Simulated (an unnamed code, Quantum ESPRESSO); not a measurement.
# LiH (Fm-3m): phonons by linear response, part 4 of 5

Aim: the phonon dispersion of LiH (Fm-3m), checked by a second program.

Quantum ESPRESSO 7.5; DFT LDA, scalar-relativistic, plane waves, PseudoDojo norm-conserving pseudopotentials.

So far. Step 12 (Modes along a direction of q (1 0 0)): The field moves one mode, from 648 to 1099 cm⁻¹; the others stay. Step 14 (A changed mass): The top of the path falls from 1104 to 825 cm⁻¹, a ratio of 0.75; a mode of that atom alone would give 0.71.

The database entry behind the starting cell differs from later determinations by our own check (the deuteride, about 0.2 % short), so it need not match the best structure at ambient conditions.

**15. The same in the unnamed code**

A second program on the same cell, potentials, cutoff and meshes tests the implementation of the phonon response, not its convergence. Its field response is summed in its own way. Its k mesh is centred on Γ.

This step: DFT LDA, scalar-relativistic, plane waves, PseudoDojo norm-conserving pseudopotentials (unnamed code).

Contents of input.yaml:

```yaml
crystal:
  lattice:
    - [-1.9546478665, 0.0, 1.9546478665]
    - [0.0, 1.9546478665, 1.9546478665]
    - [-1.9546478665, 1.9546478665, 0.0]
  atoms:
    - { symbol: Li, position: [0.0, 0.0, 0.0] }
    - { symbol: H, position: [0.5, 0.5, 0.5] }
kpoints:
  mp_grid: { grid: [12, 12, 12] }
hamiltonian:
  xc: lda
  pseudopotentials: { kind: nc, accuracy: standard }
scf:
  occupations: { method: fixed }
output:
  eigenvalues: true
basis:
  ecutwfc: 1006.821
phonons:
  method: dfpt
  dielectric: true
  rigid_motions: translations
  qmesh: [4, 4, 4]
  temperatures: { t_max: 1000, t_step: 50 }
  qpath:
    path:
      - [[0.0, 0.0, 0.0], [0.0, 0.5, 0.5], [0.0, 0.625, 0.375]]
      - [[-0.375, 0.375, 0.0], [0.0, 0.0, 0.0], [0.0, 0.5, 0.0], [-0.25, 0.5, 0.25], [0.0, 0.5, 0.5]]
    npoints: 12
```

On the command line:

```sh
$ dft run input.yaml --threads 4 --pin off --max-ram 8192MiB --backend cpu --events-out ev --progress --plain --runs-dir out
```

What it wrote:

```text
Warning: basis.ecutwfc = 1006.821 eV is below the records' recommended 1006.821291 eV, and the density's cutoff is lower with it unless basis.ecutrho_ratio is high enough to keep the records' density cutoff: compare with a run at a higher cutoff
Engine: dft, aarch64-unknown-linux-gnu
Pseudopotentials: kind: nc
Pseudopotential: Li, nc, valence charge 3, recommended cutoff 1006.821291 eV (normal), Li.nc.paw (PseudoDojo's, or run here from an input of PseudoDojo's; its table is named by hamiltonian.pseudopotentials.accuracy)
Pseudopotential: H, nc, valence charge 1, recommended cutoff 1006.821291 eV (normal), H.nc.paw (PseudoDojo's, or run here from an input of PseudoDojo's; its table is named by hamiltonian.pseudopotentials.accuracy)
Functional definition: SPW92
  exchange = slater_x
  correlation = pw_c
Crystal: 2 atoms, lattice volume = 14.936 Å³
Basis set: ecut = 1006.821 eV, 1067 PW (Γ), exchange–correlation on 60×60×60 points (8 copies of the dense FFT grid, shifted against one another)
Bands: 6, of which v1, the nominal top of the filled ones, is band 2 counted from 1 (1 counted from 0)
Symmetry: 48 space group operations
k-points: 163 of 1728 (irreducible under 8 space group operations, time reversal used)
Non-local potential: Li, projectors of the file, l = 0: 2, l = 1: 2
Non-local potential: H, projectors of the file, l = 0: 2, l = 1: 1
Initial density: superposition of atomic densities (chi_scale 0.1, normalization cell, long waves kept (reshape's long-wave potential 0.00 eV rms))
Initial wavefunctions: pseudopotential atomic-orbital guess
Functional: x = slater, c = lda
SCF iter   1: F=—  HF=-210.394898 eV  |F-HF|=—  |Δ(HF+E_count)|=         —  Δρ=6.35e-2  dr2=5.18e-1  ethr=3.10e-3  ⟨swp⟩=4.0  Hψ=7803  notcnv=0  defer=19
preconditioner: auto → none  [insulator: Δε(μ)=3.338 eV  Ē_g=15.038 eV  n_scr=0 (ndim 8)  ℏωp=13.6 eV  f_vac=0.000  ε∞_Penn≈1.8]
SCF iter   2: F=—  HF=-210.225265 eV  |F-HF|=—  |Δ(HF+E_count)|=   1.70e-1  Δρ=1.91e-2  dr2=5.07e-2  ethr=3.10e-3  ⟨swp⟩=1.9  Hψ=2558  notcnv=0  defer=283
SCF iter   3: F=—  HF=-210.208028 eV  |F-HF|=—  |Δ(HF+E_count)|=   1.72e-2  Δρ=1.48e-3  dr2=1.08e-4  ethr=1.27e-3  ⟨swp⟩=2.4  Hψ=1358  notcnv=0  defer=285
SCF iter   4: F=—  HF=-210.208097 eV  |F-HF|=—  |Δ(HF+E_count)|=   6.86e-5  Δρ=8.58e-5  dr2=1.06e-6  ethr=2.70e-6  ⟨swp⟩=2.1  Hψ=1422  notcnv=0  defer=312
SCF iter   5: F=—  HF=-210.208097 eV  |F-HF|=—  |Δ(HF+E_count)|=   9.98e-8  Δρ=1.65e-6  dr2=1.10e-10  ethr=2.64e-8  ⟨swp⟩=1.9  Hψ=1124  notcnv=0  defer=14
SCF iter   6: F=-210.208097 eV  HF=-210.208097 eV  |F-HF|=7.11e-13  |Δ(HF+E_count)|=  3.41e-10  Δρ=1.88e-7  dr2=1.61e-12  ethr=2.50e-12  ⟨swp⟩=7.0  Hψ=4914  notcnv=0
SCF 1 converged in 6 iterations: F = -210.208097 eV  dr2 = 1.61e-12
NSCF: frozen V_eff on 2 k-points
DFPT response loops at Γ: preconditioner auto → none (the input reference at scf.mixing.eps_inf says where Resta's filter doesn't serve); β = 0.50; Broyden in place of MSR1
── the response to a field inside a basis, on 14×14×14 k-points: an SCF that follows is theirs, and a resumed run solves both again ──
Bands: 3, of which v1, the nominal top of the filled ones, is band 2 counted from 1 (1 counted from 0)
k-points: 280 of 2744 (irreducible under 12 space group operations)
Initial density: handed on by an earlier stage of this run
Initial wavefunctions: pseudopotential atomic-orbital guess (no wavefunctions were taken with the density)
Eigensolver: Dense (280 Hₖ)
SCF iter   1: F=—  HF=-210.207992 eV  |F-HF|=—  |Δ(HF+E_count)|=         —  Δρ=6.36e-5  dr2=5.55e-8  ethr=1.00e-1
preconditioner: auto → none  [insulator: Δε(μ)=2.797 eV  Ē_g=9.309 eV  n_scr=0 (ndim 8)  ℏωp=13.6 eV  f_vac=0.000  ε∞_Penn≈3.1]
SCF iter   2: F=-210.207993 eV  HF=-210.207993 eV  |F-HF|=2.00e-8  |Δ(HF+E_count)|=   5.85e-8  Δρ=3.19e-5  dr2=1.40e-8  ethr=1.39e-9
SCF 1 converged in 2 iterations: F = -210.207993 eV  dr2 = 1.40e-8
DFPT response loops at Γ: mixed as the last ones told, above
WARN: field response: ε∞ stands inside a basis, on 14×14×14 points; the force constants stand on the 12×12×12 k-mesh, whose period is 13.91 times the interband length at k = (0.0000, -0.5000, -0.5000), direct gap 2.544 eV, under 14: take them and everything formed from them as unconverged, and compare with a denser kpoints.mp_grid
NSCF: frozen V_eff on 72 k-points
NSCF: frozen V_eff on 1872 k-points
DFPT response loops at q = (0, 0, 0.25) (fractional): mixed as the last ones told, above
NSCF: frozen V_eff on 952 k-points
DFPT response loops at q = (0, 0, -0.5) (fractional): mixed as the last ones told, above
NSCF: frozen V_eff on 1020 k-points
DFPT response loops at q = (0, 0.25, 0.25) (fractional): mixed as the last ones told, above
NSCF: frozen V_eff on 3456 k-points
DFPT response loops at q = (0, 0.25, -0.5) (fractional): mixed as the last ones told, above
NSCF: frozen V_eff on 1872 k-points
DFPT response loops at q = (0, 0.25, -0.25) (fractional): mixed as the last ones told, above
NSCF: frozen V_eff on 560 k-points
DFPT response loops at q = (0, -0.5, -0.5) (fractional): mixed as the last ones told, above
NSCF: frozen V_eff on 1020 k-points
DFPT response loops at q = (0.25, -0.5, -0.25) (fractional): mixed as the last ones told, above
SCF converged after 6 iterations
Free energy (F): -210.208097 eV
Harris-Foulkes:  -210.208097 eV  (|F-HF|=7.11e-13)
Internal energy: -210.208097 eV  (E = F + TS)
E sigma→0 (E₀):  -210.208097 eV
Fermi energy:    1.040826 eV
--- Per-component energies (eV) ---
  E_band       = -87.745524
  E_kinetic    = 155.563960
  E_local      = -133.782100  (includes V_loc(G=0)·N_el)
  E_nonlocal   = -124.715002
  E_hartree    = 42.552790
  E_xc         = -53.345598
  E_vxc        = -69.917953  (∫ρ·V_xc dr)
  E_ewald      = -96.482147
  E_smearing   = -0.000000  (= −TS)
  E_closure    = 0.000000  (closes the sum)
  Σ components = -210.208097   (vs F -210.208097, Δ=0.00e0)
--- Band table (eV; the first three rows and the last of 163) ---
  k-point 0: bands = ["-42.3543", "-4.7977", "18.1693", "19.2111", "19.2111", "19.2111"]
  k-point 1: bands = ["-42.3497", "-4.6742", "16.7629", "18.7116", "18.9123", "18.9123"]
  k-point 2: bands = ["-42.3370", "-4.3089", "13.8570", "17.7333", "18.3490", "18.3490"]
  k-point 162: bands = ["-42.2641", "1.0408", "3.5851", "11.8005", "11.8005", "15.1809"]
--- Phonons (Γ-DFPT): 2 representative perturbations + reference, on 163 of 1728 k-points (Σ response iterations 6) ---
  k mesh reduced under 8 symmetry operations, with k and −k counted as one. Each operation leaves every solved perturbation unchanged. A smaller set is not considered because the run solves the response to a homogeneous field
  ASR residual: 9.287e-5 → 0.000e0 eV/Å²; symmetrization residual: 2.752e-9 eV/Å²
  ASR residual per site (eV/Å²): 9.29e-5 6.28e-5
  Γ frequencies (cm⁻¹): 0.00 0.00 0.00 647.44 647.44 647.44
  ε∞ (high-frequency dielectric tensor):
        4.978550     0.000000     0.000000
        0.000000     4.978550     0.000000
        0.000000     0.000000     4.978550
  ε⁰ (static dielectric tensor: ions relaxed, cell fixed):
       14.365299     0.000000    -0.000000
        0.000000    14.365299     0.000000
       -0.000000     0.000000    14.365299
  ε⁰ − ε∞ (ionic part):
        9.386748     0.000000    -0.000000
        0.000000     9.386748     0.000000
       -0.000000     0.000000     9.386748
  softest optical mode at Γ: 647.44 cm⁻¹; the repairs (sum rule, projections) moved no ω² at Γ by more than (4.12 cm⁻¹)²
  Born effective charges Z* (e; rows j = field, columns β = displacement):
    site 0:
         1.02529    0.00000   -0.00000
         0.00000    1.02529   -0.00000
        -0.00000   -0.00000    1.02529
    site 1:
        -1.02529   -0.00000    0.00000
        -0.00000   -1.02529    0.00000
         0.00000    0.00000   -1.02529
  Z* charge neutrality: 1.560e-4 e pre-enforcement
  solved inside a basis spanned on kpoints, on 14×14×14 k-points, its susceptibility summed on 16×16×16: ε∞ is read to err by 2.0e-2, Z* by 7.0e-3 e (field_mesh: kpoints solves on kpoints); Z* is corrected for what the basis lacks
  optical modes at Γ without the LO–TO term, one row a degenerate level:
      ω (cm⁻¹)  modes    IR ((D/Å)²/amu)
        647.44      3            82.6632
  optical modes at Γ + LO–TO along q̂ = [1.0000, 0.0000, 0.0000]:
      ω (cm⁻¹)  modes    IR ((D/Å)²/amu)
        647.44      2            55.1088
       1099.78      1            27.5544
  optical modes at Γ + LO–TO along q̂ = [0.0000, 1.0000, 0.0000]:
      ω (cm⁻¹)  modes    IR ((D/Å)²/amu)
        647.44      2            55.1088
       1099.78      1            27.5544
  optical modes at Γ + LO–TO along q̂ = [0.0000, 0.0000, 1.0000]:
      ω (cm⁻¹)  modes    IR ((D/Å)²/amu)
        647.44      2            55.1088
       1099.78      1            27.5544
--- Phonons (arbitrary-q DFPT): 8 irreducible q on the 4×4×4 mesh ---
  q = [0.0000, 0.0000, 0.0000] (star 1, of the zone-centre solve; hermiticity 4.06e-9, symmetrization 5.74e-16): -0.00 -0.00 -0.00 647.44 647.44 647.44
  q = [0.0000, 0.0000, 0.2500] (star 8, 2 solved perturbations on 936 of 1728 k-point pairs; hermiticity 7.79e-8, symmetrization 4.80e-13): 219.08 219.08 370.30 779.83 779.83 1100.29
  q = [0.0000, 0.0000, -0.5000] (star 4, 2 solved perturbations on 476 of 1728 k-point pairs; hermiticity 9.68e-14, symmetrization 3.44e-13): 299.39 299.39 539.60 834.76 834.76 1077.34
  q = [0.0000, 0.2500, 0.2500] (star 6, 4 solved perturbations in 1608 linear systems a pass and spin channel, the states on 510 of 1728 k-point pairs; hermiticity 7.18e-8, symmetrization 3.97e-13): 259.46 259.46 364.66 767.75 767.75 1080.13
  q = [0.0000, 0.2500, -0.5000] (star 24, 4 solved perturbations in 5328 linear systems a pass and spin channel, the states on 1728 of 1728 k-point pairs; hermiticity 8.04e-8, symmetrization 2.60e-13): 318.91 352.81 462.70 843.94 898.93 1038.62
  q = [0.0000, 0.2500, -0.2500] (star 12, 4 solved perturbations in 2892 linear systems a pass and spin channel, the states on 936 of 1728 k-point pairs; hermiticity 2.96e-8, symmetrization 2.85e-13): 288.59 344.34 455.61 836.73 866.84 1054.92
  q = [0.0000, -0.5000, -0.5000] (star 3, 4 solved perturbations in 886 linear systems a pass and spin channel, the states on 280 of 1728 k-point pairs; hermiticity 9.38e-8, symmetrization 3.50e-13): 336.75 336.75 450.52 861.10 861.10 1047.53
  q = [0.2500, -0.5000, -0.2500] (star 6, 4 solved perturbations in 1544 linear systems a pass and spin channel, the states on 510 of 1728 k-point pairs; hermiticity 1.22e-7, symmetrization 3.77e-13): 373.66 402.60 402.60 913.98 959.53 959.53
  sum rule: each row above includes the acoustic sum rule's correction from the zone centre's row sums; it moved no ω² by more than (4.11 cm⁻¹)²
  mesh force constants: q→R imaginary residual 1.46e-18; ASR residual 9.287e-5 → 0.000e0 eV/Å²; symmetrization residual 8.882e-16 eV/Å²
  interpolated dispersion: 75 rows × 6 modes
  density of states and harmonic sums: on the 28×28×28 q-mesh, interpolated from the force constants of a 4×4×4 supercell (with the dipole–dipole term)
  largest difference from the sums on the solved wave vectors: F 7.07e-3 eV, S 1.13e-5 and C_V 3.87e-6 eV/K
  zero-point energy: 0.235212 eV/cell   skipped modes (ω ≤ 0): 3   left out of the sums: 2.28e-5 of the cell's modes: C_V's classical limit lies that fraction below 3 k_B per atom; for a crystal, a wire or a layer, F and S can be off by more, and a phonons.interpolated_qmesh denser along its periods is the remedy for the sampling
```

Wall time 36 s (4 threads of Arm Neoverse V2, shared host); peak memory 1.1 GiB; 2.3 min of CPU time.

Numbers from this step:

```yaml
sum_rule_residual_before_enforcement: 9.29e-5 eV/Å²
miss_of_the_charge_sum_rule: 1.56e-4 e
estimated_error_of_the_dielectric_tensor: 0.02039
estimated_error_of_the_born_charges: 0.006970 e
mean_frequency: 632.4 cm⁻¹
debye_temperature_second_moment: 1298 K
logarithmic_mean_frequency: 555.3 cm⁻¹
highest_optical_zone_centre_mode_no_lo_to_term: 647.4 cm⁻¹
lowest_optical_zone_centre_mode: 647.4 cm⁻¹
mean_high_frequency_dielectric_constant: 4.979
largest_born_charge_in_size_third_of_the_trace: 1.025 e
mean_static_dielectric_constant: 14.37
highest_mode_moved_by_the_lo_to_term: 1100 cm⁻¹
heat_capacity_at_300_k: 13.01 J/(mol atoms K)
```

Transverse modes. Infrared lines, with heights relative to the strongest:

| position (cm⁻¹) | label | IR intensity ((D/Å)²/amu), degenerate modes summed, relative |
| --- | --- | --- |
| 647 | T1u | 100 |

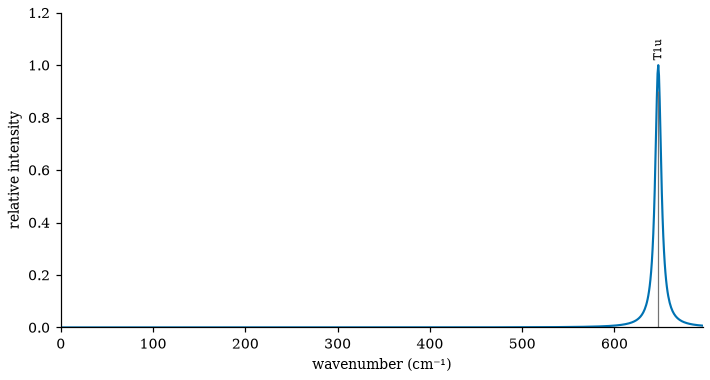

The infrared spectrum, broadened with Lorentzians of width 8 cm⁻¹; bars mark the lines.

The log warns that the force constants on this k mesh are to be taken as unconverged.

**16. The two compared: QE PseudoDojo and the unnamed code, PseudoDojo**

Numbers from this step:

```
root-mean-square difference             : 0.04 cm⁻¹
largest difference                      : 0.06 cm⁻¹
root-mean-square difference on the path : 0.1 cm⁻¹
largest difference on the path          : 1 cm⁻¹
```

The two runs side by side. Further quantities:

| quantity | QE PseudoDojo | unnamed code, PseudoDojo |
| --- | --- | --- |
| mean ε∞ | 5.01 | 4.979 |
| largest Born charge in size (e; the first before, the second after the charge sum rule) | 1.028 | 1.025 |

The interpolated bands of the two lie on top of each other.

At the solved wavevectors the largest difference (acoustic modes at Γ apart) is 0.005 % of the highest mode.

[end of part 4 of 5]

[Host names and launcher messages were left out of these logs when they were recorded.]

[Logs are printed without paths, hosts, clocks, repeated set-up lines and the standing remarks that a program may print on its own settings, such as how far it seeks lower states.]

[Hosts, paths, dates, database ids (printed as entryN), source tags and the programs' standing remarks are cut or masked in the printed files.]
